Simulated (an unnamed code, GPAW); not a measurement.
## Accuracy in the optics of ZnCl2 (model structure)

Aim: to see which settings the spectrum of ZnCl2 (model structure) depends on. The cell was made here by substitution or stacking, whether or not such a phase is known. The cell is first relaxed with the unnamed code.

Main program and level: GPAW 26.7.0; DFT, RPBE, plane-wave PAW (GPAW data sets), scalar-relativistic, RPA, optical limit.

## (1) Starting point

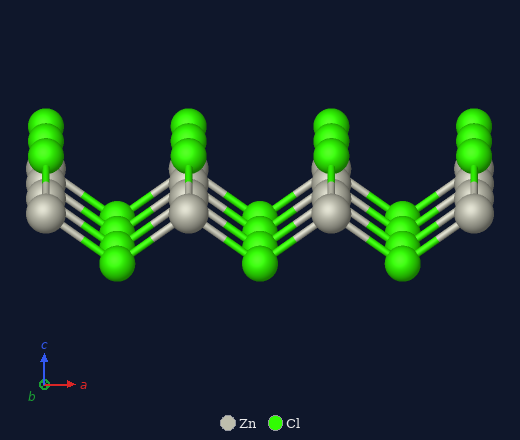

The cell as given, nearly edge on (zinc light grey, chlorine green). 3×3×1 cells are drawn. Some periodic images of atoms are drawn too.

The cell holds 3 atoms: 1 Zn and 2 Cl. Its edges and angles: a = 3.845 Å, b = 3.845 Å, c = 29.223 Å, α = 90.0°, β = 90.0°, γ = 90.0°. All Cd replaced by Zn in a single layer of CdCl2. Vacuum lies along c. The height across the vacuum is the one that the program set for its solve, not the one typed.

## (2) Relaxation

Spectra hang on bond lengths, so the cell is first brought to its minimum.

This step: DFT, RPBE, plane-wave PAW, default files, scalar-relativistic, relaxation (unnamed code).

input.yaml reads:

```yaml
crystal:
  lattice:
    - [3.84510414, 0.0, 0.0]
    - [0.0, 3.84510414, 0.0]
    - [0.0, 0.0, 18.87485745]
  atoms:
    - { symbol: Zn, position: [0.0, 0.0, 0.5] }
    - { symbol: Cl, position: [0.5, 0.0, 0.42817726] }
    - { symbol: Cl, position: [0.0, 0.5, 0.57182274] }
  periodic: [true, true, false]
kpoints:
  mp_grid: { grid: [6, 6, 1] }
scf:
  occupations: { method: fermi_dirac, width: 0.05 }
hamiltonian:
  xc: rpbe
output:
  forces: true
  stress: true
relax:
  f_tol: 0.02
  max_steps: 50
  cell: {}
```

Started as:

```sh
> dft run input.yaml --threads 1 --pin off --max-ram 4096MiB --backend cpu --events-out ev --progress --plain --runs-dir out
```

Numbers of over 12 decimals in the logs are rounded to 6 here.

Log:

```text
[...]
--- Relaxed structure (3 steps of the walk, 3 accepted, 1 SCFs on fresh bases) ---
  F+E_penalty+E_count = -5494.53250852 eV   max|allowed force component| = 1.420e-2 eV/Å   (the final SCF, on the basis selected at the relaxed cell)
  cell:  # Å, volume = 427.4403 Å³
    - [3.824534, 0, 0]
    - [0, 3.824534, 0]
    - [0, 0, 29.222576]
  atoms:
    - { symbol: Zn, position: [0, 0, 0.322950] }
    - { symbol: Cl, position: [0.5, 0, 0.276930] }
    - { symbol: Cl, position: [0, 0.5, 0.368970] }
[key lines of the parts left out:]
SCF converged after 6 iterations
Free energy (F): -5494.532509 eV
Fermi energy:    -5.668924 eV
P = ½ c Tr σ = -0.0478 N/m
```

Elapsed: 23 s, on 1 thread of Arm Neoverse V1, shared host; peak memory 0.47 GiB.

With the open boundary the program solves in a cell lengthened to 29.2 Å along the normal; volumes below are of that cell.

Step by step:

| step | energy less that of the first step (eV) | largest force component (eV/Å) | volume (Å³) |
| --- | --- | --- | --- |
| 1 | 0.0000 | 0.1047 | 432.05 |
| 2 | -0.0024 | 0.0388 | 430.32 |
| 3 | -0.0035 | 0.0142 | 427.44 |
| 4* | -0.0032 | 0.0142 | 427.44 |

Relaxation steps marked * repeat the geometry before them on a plane-wave basis chosen anew for their cell, so energy and pressure can jump there.

The run keeps the 8 symmetry operations that it works with, so distortions that break them were not tested.

```csv
cell as run,before,after,change
a (Å),3.845,3.825,-0.5 %
b (Å),3.845,3.825,-0.5 %
```

The atoms that moved most (Å, along periodic axes as changes of fractional coordinates times the final cell, across vacuum about the mean position):

| atom | dx | dy | dz | length |
| --- | --- | --- | --- | --- |
| Cl3 | 0.000 | 0.000 | -0.011 | 0.011 |
| Cl2 | 0.000 | 0.000 | 0.011 | 0.011 |

The relaxed structure:

```xyz
3
Lattice="3.8245 0.0000 0.0000 0.0000 3.8245 0.0000 0.0000 0.0000 29.2226" Properties=species:S:1:pos:R:3
Zn    0.0000    0.0000    9.4374
Cl    1.9123    0.0000    8.0926
Cl    0.0000    1.9123   10.7823
```

The relaxation ends with a largest force component of 0.014 eV/Å.

## (3) Ground state

First the ground state: is it a metal or has it a gap?

This step: DFT, RPBE, plane-wave PAW (GPAW data sets), scalar-relativistic, ground state (GPAW 26.7.0).

The cell differs from the one that the last finished run ended in (c 29.223 → 18.875 Å).

gs.py reads:

```python
from ase import Atoms
from ase.dft.bandgap import bandgap
from gpaw import GPAW, PW, FermiDirac

atoms = Atoms(['Zn', 'Cl', 'Cl'],
              cell=[[3.824533553100, 0.000000000000, 0.000000000000],
                    [0.000000000000, 3.824533553100, 0.000000000000],
                    [0.000000000000, 0.000000000000, 18.874857450000]],
              scaled_positions=[[0.000000000000, 0.000000000000, 0.500000000000],
                                [0.500000000000, 0.000000000000, 0.428750068900],
                                [0.000000000000, 0.500000000000, 0.571249931100]],
              pbc=[True, True, False])
atoms.calc = GPAW(mode=PW(500), xc='RPBE', kpts={'size': (6, 6, 1), 'gamma': True},
                  occupations=FermiDirac(0.05), maxiter=150, txt='gs.txt')
print('energy (eV)', atoms.get_potential_energy())
print('Fermi level (eV)', atoms.calc.get_fermi_level())
print('valence electrons', atoms.calc.get_number_of_electrons())
print('gap (eV)', bandgap(atoms.calc, output=None)[0])
print('direct gap (eV)', bandgap(atoms.calc, direct=True, output=None)[0])
atoms.calc.write('gs.gpw')
```

Started as:

```sh
> OMP_NUM_THREADS=1 python gs.py
```

Log:

```text
__  _  _
 | _ |_)|_||  |
 |__||  | ||/\| - 26.7.0

Versions:
  Python: 3.12.14
  ASE:    3.29.0
  Numpy:  2.5.5
  Scipy:  1.18.1
  Libxc:  7.0.0

Input parameters:
  mode=PW(ecut=500.0),
  kpts=MonkhorstPack(size=(6, 6, 1), gamma=True),
  maxiter=150,
  occupations=Occupations(name='fermi-dirac', width=0.05, fixmagmom=False),
  xc=XC(name='RPBE')

Diagonalizing LCAO Hamiltonian
Converting LCAO to pw mode
   .--------.
[...]
|         15 |         1.738 |     0.000 |
|         16 |         2.502 |     0.000 |

Gap: 4.195 eV
Transition (v -> c):
  (s=0, k=1, n=12, [0.17, 0.00, 0.00]) -> (s=0, k=0, n=13, [0.00, 0.00, 0.00])
Direct/indirect transitions are different
Direct gap: 4.195 eV
Transition at: (s=0, k=0, n=12, [0.00, 0.00, 0.00])
vacuum-level: 2.163  # V

--- standard output ---
energy (eV) -7.565002
Fermi level (eV) -3.263405
valence electrons 26.0
gap (eV) 4.195044
direct gap (eV) 4.195293
[key lines of the parts left out:]
Converged in 14 steps
Free energy:      -7.565002
dipole moment: (-21.419475, -21.419475, 0.000021)  # |e|*Ang
```

Read-outs, printed or worked out from the files:

| Item | Value |
| --- | --- |
| energy | -7.565 eV |
| Fermi energy | -3.263 eV |
| gap on the k-mesh | 4.195 eV |
| direct gap on the mesh | 4.195 eV |
| electrons | 26 |

There is a gap, 4.20 eV on this mesh (points off the mesh can give less), so no carriers' term is needed.

## (4) Bands for the response

The response needs many more empty bands than the density does.

This step: DFT, RPBE, plane-wave PAW (GPAW data sets), scalar-relativistic, bands at fixed density (GPAW 26.7.0).

nscf.py reads:

```python
from ase.dft.bandgap import bandgap
from gpaw import GPAW, FermiDirac

calc = GPAW('gs.gpw').fixed_density(kpts={'size': (18, 18, 1), 'gamma': True}, nbands=62, convergence={'bands': 56},
                                    occupations=FermiDirac(0.001), txt='nscf.txt')
print('gap (eV)', bandgap(calc, output=None)[0])
print('direct gap (eV)', bandgap(calc, direct=True, output=None)[0])
print('top band over the Fermi level (eV)', min(calc.get_eigenvalues(kpt=k)[55] for k in range(len(calc.get_ibz_k_points()))) - calc.get_fermi_level())
calc.write('full.gpw', mode='all')
```

Started as:

```sh
> OMP_NUM_THREADS=1 python nscf.py
```

Log:

```text
Diagonalizing LCAO Hamiltonian
Converting LCAO to pw mode
convergence criteria:
- Maximum integral of absolute [eigenst]ate change: 4e-08 eV^2 / valence electron
maximum number of iterations: 150

SCF iterations
|iter     |      energy | eigst |  dens |
|iter:   1||             | +3.95 |       |
|iter:   2||             | +2.64 |       |
|iter:   3||             | +2.01 |       |
[...]
|iter:  16||             | -6.55 |       |
|iter:  17||             | -7.13 |       |
|iter:  18||             | -8.13c|       |
SCF steps: 18
  __  _  _
 | _ |_)|_||  |
 |__||  | ||/\| - 26.7.0

Versions:
  Python: 3.12.14
  ASE:    3.29.0
  Numpy:  2.5.5
  Scipy:  1.18.1
  Libxc:  7.0.0

Input parameters:
  mode=PW(ecut=500.0),
  convergence={'bands': 56},
  gpts=array([20, 20, 98]),
  kpts=MonkhorstPack(size=(18, 18, 1), gamma=True),
  maxiter=150,
  nbands=62,
  occupations=Occupations(name='fermi-dirac', width=0.001, fixmagmom=False),
  parallel={},
  xc=XC(name='RPBE')

--- standard output ---
gap (eV) 4.194884
direct gap (eV) 4.195293
top band over the Fermi level (eV) 17.943105
```

## (5) Dielectric function, RPA

Transitions between filled and empty bands, summed over the zone, give the optical response, so mesh, band count and broadening shape it.

The induced potential is part of this response.

This step: DFT, RPBE, plane-wave PAW (GPAW data sets), scalar-relativistic, RPA, optical limit (GPAW 26.7.0).

df.py reads:

```python
from gpaw.response.df import DielectricFunction

df = DielectricFunction('full.gpw', frequencies={'type': 'nonlinear', 'domega0': 0.03, 'omega2': 8},
                        ecut=30,
                        eta=0.05,
                        nbands=56,
                        truncation='2D',
                        txt='df.txt')
for direction in ['x', 'z']:
    df.get_polarizability(xc='RPA', direction=direction, filename=f'df_{direction}.csv')
```

Started as:

```sh
> OMP_NUM_THREADS=1 python df.py
```

Log:

```text
Using integrator: PointIntegrator
NonLinearFrequencyDescriptor(from 0.000 to 35.512 eV, 418 points)
Nonperiodic BCs:  [False False  True]
Using integrator: PointIntegrator
NonLinearFrequencyDescriptor(from 0.000 to 35.512 eV, 418 points)
Nonperiodic BCs:  [False False  True]

Calculating chi0 body with:
    Ground state adapter containing:
    Number of spins: 1
    Number of kpoints: 324
    Number of irreducible kpoints: 55
    Number of completely occupied states: 13
    Number of partially occupied states: 13

    Linear response parametrization:
    q_c: [0.0, 0.0, 0.0]
[...]
Calculating chi0 optical extensions with:
    Ground state adapter containing:
    Number of spins: 1
    Number of kpoints: 324
    Number of irreducible kpoints: 55
    Number of completely occupied states: 13
    Number of partially occupied states: 13

    Linear response parametrization:
    Number of frequency points: 418
    Planewave cutoff: 30.0
    Number of bands: 56
    Number of planewaves: 105
    Broadening (eta): 0.05
Integrating chi0 head and wings.

Symmetries of q_c:
    Direct symmetries (Uq -> q): 8
    Indirect symmetries (TUq -> q): 8
In total 16 allowed symmetries.

55 groups of equivalent kpoints. 83.024691% reduction.

Integral kind: spectral function wings
```

This step gave:

| Quantity | Value |
| --- | --- |
| static polarisability along x | 0.7922 Å |

The absorbance of the free sheet, E ∥ x has structure finer than the step of the table below, so its rows give means over 1 eV, whole bins alone (the curve runs from 0 to 17.9 eV). Peaks (eV: height): 6.1: 7.99, 6.5: 5.85, 8.6: 8.12, 9.8: 6.80, 10.5: 7.61, 11.5: 8.54, 13.0: 6.05.

Sum at mesh points, not converged in k; values under the direct gap are tails of Lorentzian lines. Absorbance of the free sheet, E ∥ x against photon energy; means over each step:

| photon energy (eV) | absorbance of the free sheet, E ∥ x (%) |
| --- | --- |
| 1 | 9.7e-4 |
| 2 | 0.00442 |
| 3 | 0.0154 |
| 4 | 0.426 |
| 5 | 1.55 |
| 6 | 4.41 |
| 7 | 3.00 |
| 8 | 4.90 |
| 9 | 5.41 |
| 10 | 6.24 |
| 11 | 7.15 |
| 12 | 5.75 |
| 13 | 5.43 |
| 14 | 5.10 |
| 15 | 3.86 |
| 16 | 3.13 |
| 17 | 3.05 |

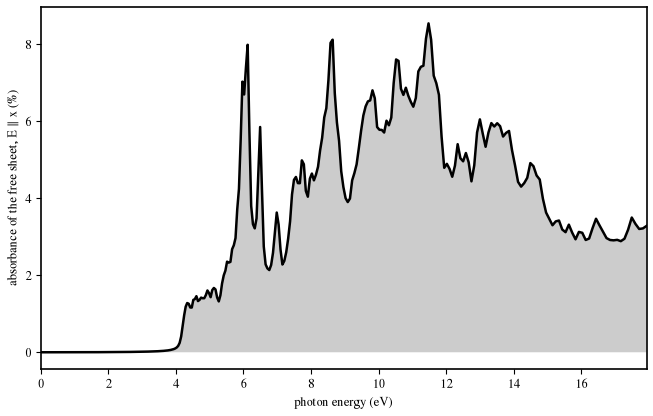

Absorbance of the free sheet, E ∥ x against photon energy.

## (6) Local-field cutoff, 20 eV

The size of the dielectric matrix is changed.

df.py reads:

```python
from gpaw.response.df import DielectricFunction

df = DielectricFunction('full.gpw', frequencies={'type': 'nonlinear', 'domega0': 0.03, 'omega2': 8},
                        ecut=20,
                        eta=0.05,
                        nbands=56,
                        truncation='2D',
                        txt='df.txt')
for direction in ['z']:
    df.get_polarizability(xc='RPA', direction=direction, filename=f'df_{direction}.csv')
```

Started as:

```sh
> OMP_NUM_THREADS=1 python df.py
```

Log:

```text
Using integrator: PointIntegrator
NonLinearFrequencyDescriptor(from 0.000 to 35.512 eV, 418 points)
Nonperiodic BCs:  [False False  True]
Using integrator: PointIntegrator
NonLinearFrequencyDescriptor(from 0.000 to 35.512 eV, 418 points)
Nonperiodic BCs:  [False False  True]

Calculating chi0 body with:
    Ground state adapter containing:
    Number of spins: 1
    Number of kpoints: 324
    Number of irreducible kpoints: 55
    Number of completely occupied states: 13
    Number of partially occupied states: 13

    Linear response parametrization:
    q_c: [0.0, 0.0, 0.0]
[...]
Calculating chi0 optical extensions with:
    Ground state adapter containing:
    Number of spins: 1
    Number of kpoints: 324
    Number of irreducible kpoints: 55
    Number of completely occupied states: 13
    Number of partially occupied states: 13

    Linear response parametrization:
    Number of frequency points: 418
    Planewave cutoff: 20.0
    Number of bands: 56
    Number of planewaves: 49
    Broadening (eta): 0.05
Integrating chi0 head and wings.

Symmetries of q_c:
    Direct symmetries (Uq -> q): 8
    Indirect symmetries (TUq -> q): 8
In total 16 allowed symmetries.

55 groups of equivalent kpoints. 83.024691% reduction.

Integral kind: spectral function wings
```

The local-field cutoff is low, so local fields may not be converged.

The Im polarisability per area has structure finer than the step of the table below, so its rows give means over 1 eV, whole bins alone (the curve runs from 0 to 17.9 eV). Peaks (eV: height): base run 12.1: 0.241, 13.8: 0.405, 14.5: 0.390, 16.2: 0.432, 17.7: 0.444; local-field cutoff, 20 eV 12.1: 0.244, 13.8: 0.427.

The runs together. Table of Im polarisability per area by photon energy; means over each step:

```csv
photon energy (eV),base run (Å),"local-field cutoff, 20 eV (Å)"
1,1.4e-4,1.3e-4
2,3.0e-4,2.9e-4
3,5.5e-4,5.3e-4
4,0.00157,0.00148
5,0.0251,0.0232
6,0.0487,0.0456
7,0.0558,0.0505
8,0.0494,0.0469
9,0.0947,0.0876
10,0.109,0.0972
11,0.117,0.107
12,0.180,0.176
13,0.218,0.216
14,0.358,0.370
15,0.301,0.297
16,0.374,0.366
17,0.405,0.414
```

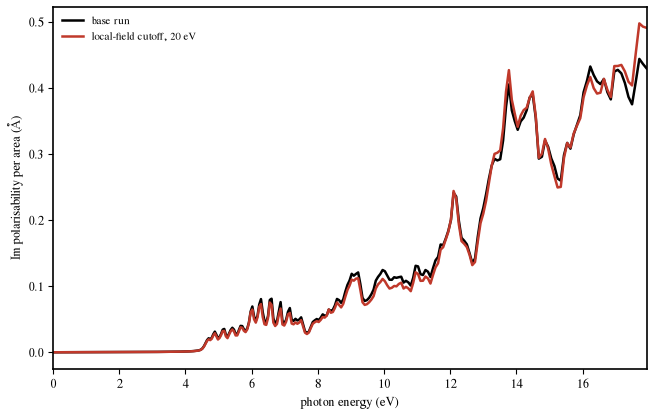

Im polarisability per area against photon energy.

## (7) Tetrahedron sum

Another way to do the sum over the zone.

df.py reads:

```python
from gpaw.response.df import DielectricFunction

df = DielectricFunction('full.gpw', frequencies={'type': 'nonlinear', 'domega0': 0.03, 'omega2': 8},
                        ecut=30,
                        eta=0.05,
                        nbands=56,
                        truncation='2D',
                        integrationmode='tetrahedron integration',
                        txt='df.txt')
for direction in ['x']:
    df.get_polarizability(xc='RPA', direction=direction, filename=f'df_{direction}.csv')
```

Started as:

```sh
> OMP_NUM_THREADS=1 python df.py
```

Log:

```text
Using integrator: TetrahedronIntegrator
NonLinearFrequencyDescriptor(from 0.000 to 35.512 eV, 418 points)
Nonperiodic BCs:  [False False  True]
Using integrator: TetrahedronIntegrator
NonLinearFrequencyDescriptor(from 0.000 to 35.512 eV, 418 points)
Nonperiodic BCs:  [False False  True]

Calculating chi0 body with:
    Ground state adapter containing:
    Number of spins: 1
    Number of kpoints: 324
    Number of irreducible kpoints: 55
    Number of completely occupied states: 13
    Number of partially occupied states: 13

    Linear response parametrization:
[...]
55 groups of equivalent kpoints. 83.024691% reduction.

Calculating chi0 optical extensions with:
    Ground state adapter containing:
    Number of spins: 1
    Number of kpoints: 324
    Number of irreducible kpoints: 55
    Number of completely occupied states: 13
    Number of partially occupied states: 13

    Linear response parametrization:
    Number of frequency points: 418
    Planewave cutoff: 30.0
    Number of bands: 56
    Number of planewaves: 105
    Broadening (eta): 0.05
Integrating chi0 head and wings.

Symmetries of q_c:
    Direct symmetries (Uq -> q): 8
    Indirect symmetries (TUq -> q): 8
In total 16 allowed symmetries.

55 groups of equivalent kpoints. 83.024691% reduction.
```

This step gave:

- static polarisability along x: 0.7910 Å

The tetrahedron sum gives smoother curves; where it departs from the point sum, at least one of the two isn't converged on this mesh.

The absorbance of the free sheet has structure finer than the step of the table below, so its rows give means over 1 eV, whole bins alone (the curve runs from 0 to 17.9 eV). Peaks (eV: height): base run 6.1: 7.99, 6.5: 5.85, 8.6: 8.12, 9.8: 6.80, 10.5: 7.61, 11.5: 8.54, 13.0: 6.05; tetrahedron sum 6.0: 7.50, 7.7: 4.93, 8.6: 7.67, 9.8: 6.97, 10.5: 7.86, 11.4: 8.25, 13.3: 6.18.

The runs together. Table of absorbance of the free sheet by photon energy; means over each step:

```csv
photon energy (eV),base run (%),tetrahedron sum (%)
1,9.7e-4,9.6e-4
2,0.00442,0.00436
3,0.0154,0.0151
4,0.426,0.401
5,1.55,1.54
6,4.41,4.37
7,3.00,3.04
8,4.90,4.90
9,5.41,5.31
10,6.24,6.23
11,7.15,7.20
12,5.75,5.85
13,5.43,5.52
14,5.10,5.20
15,3.86,3.88
16,3.13,3.15
17,3.05,3.02
```

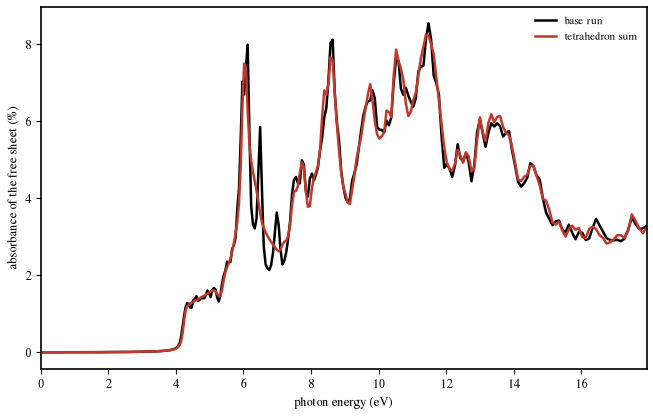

Absorbance of the free sheet, plotted against photon energy.

The static polarisability hardly moves (0.7922 to 0.7910 Å).

## (8) Broadening, 0.5 eV

Only the lines' width or shape changes, not the transitions.

df.py, as its differences from that of step 7:

```diff
@@ -4,6 +4,5 @@
                         ecut=30,
-                        eta=0.05,
+                        eta=0.5,
                         nbands=56,
                         truncation='2D',
-                        integrationmode='tetrahedron integration',
                         txt='df.txt')
```

Started as:

```sh
> OMP_NUM_THREADS=1 python df.py
```

Log:

```text
Using integrator: PointIntegrator
NonLinearFrequencyDescriptor(from 0.000 to 35.512 eV, 418 points)
Nonperiodic BCs:  [False False  True]
Using integrator: PointIntegrator
NonLinearFrequencyDescriptor(from 0.000 to 35.512 eV, 418 points)
Nonperiodic BCs:  [False False  True]

Calculating chi0 body with:
    Ground state adapter containing:
    Number of spins: 1
    Number of kpoints: 324
    Number of irreducible kpoints: 55
    Number of completely occupied states: 13
    Number of partially occupied states: 13

    Linear response parametrization:
    q_c: [0.0, 0.0, 0.0]
[...]
Calculating chi0 optical extensions with:
    Ground state adapter containing:
    Number of spins: 1
    Number of kpoints: 324
    Number of irreducible kpoints: 55
    Number of completely occupied states: 13
    Number of partially occupied states: 13

    Linear response parametrization:
    Number of frequency points: 418
    Planewave cutoff: 30.0
    Number of bands: 56
    Number of planewaves: 105
    Broadening (eta): 0.5
Integrating chi0 head and wings.

Symmetries of q_c:
    Direct symmetries (Uq -> q): 8
    Indirect symmetries (TUq -> q): 8
In total 16 allowed symmetries.

55 groups of equivalent kpoints. 83.024691% reduction.

Integral kind: spectral function wings
```

This step gave:

```
static polarisability along x : 0.7890 Å
strongest absorbance peak     : 11.31 eV
peak absorbance               : 6.365 %
```

The absorbance of the free sheet has structure finer than the step of the table below, so its rows give means over 1 eV, whole bins alone (the curve runs from 0 to 17.9 eV). Peaks (eV: height): base run 6.1: 7.99, 6.5: 5.85, 8.6: 8.12, 9.8: 6.80, 10.5: 7.61, 11.5: 8.54, 13.0: 6.05; broadening, 0.5 eV 11.3: 6.36.

The runs together. Table of absorbance of the free sheet by photon energy; means over each step:

```csv
photon energy (eV),base run (%),"broadening, 0.5 eV (%)"
1,9.7e-4,0.00955
2,0.00442,0.0432
3,0.0154,0.143
4,0.426,0.595
5,1.55,1.64
6,4.41,3.25
7,3.00,3.42
8,4.90,4.45
9,5.41,5.13
10,6.24,5.73
11,7.15,6.26
12,5.75,5.68
13,5.43,5.26
14,5.10,4.89
15,3.86,4.00
16,3.13,3.41
17,3.05,3.27
```

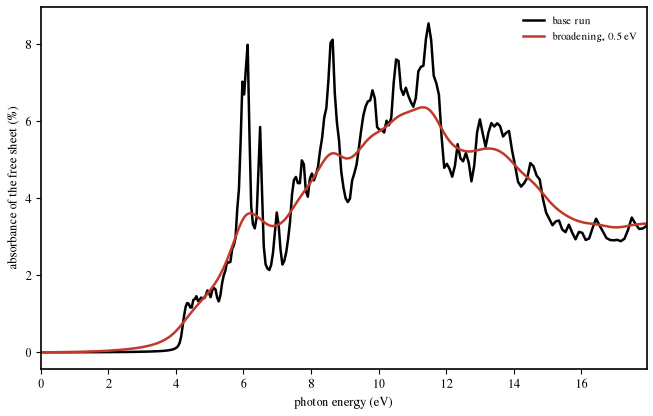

Absorbance of the free sheet against photon energy.

The static polarisability goes from 0.792 to 0.789 Å.

(Part 1 of 2 ends here.)

[Machine, clock and banner lines and Python warnings are left out of the logs.]

[Logs are printed without paths, hosts, clocks, repeated set-up lines and the standing remarks that a program may print on its own settings, such as how far it seeks lower states.]

[Hosts, paths, dates, database ids (printed as entryN), source tags and the programs' standing remarks are cut or masked in the printed files.]
